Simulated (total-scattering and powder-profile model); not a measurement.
# Lines and peaks in the powder pattern of CuBiSeO

CuBiSeO in the tetragonal space group P4/nmm, a = 3.950 Å and c = 9.068 Å (computed by DFT). The scan is simulated, not measured: kinematic lines for Cu Kα₁ and Kα₂ radiation, an instrument's peak width, crystallites of 100 nm and a microstrain of 0.1 %, a background and counting noise; each point is the mean of seven steps.

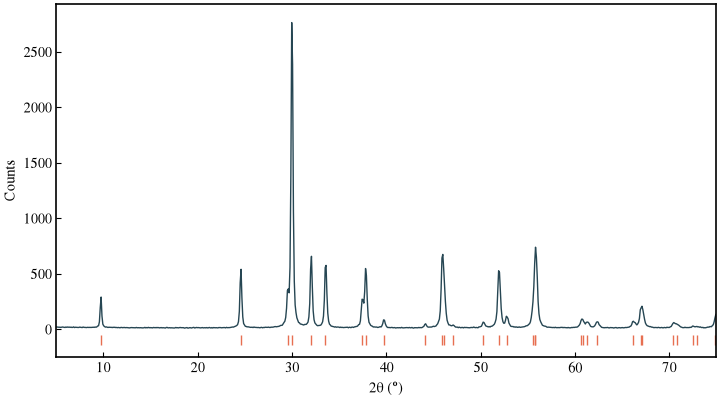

The ticks mark the lines that reach 0.4 % of the strongest. Of the 20 that reach 3 % of the strongest, 16 form maxima of their own and four merge with neighbours. The highest peak, at 29.99°, is (102) with d = 2.978 Å. Kα₂ sets a second peak of half the height beside each line, 0.19° higher for (220) at 67.0°, where a line is 0.29° wide, so that the two merge.
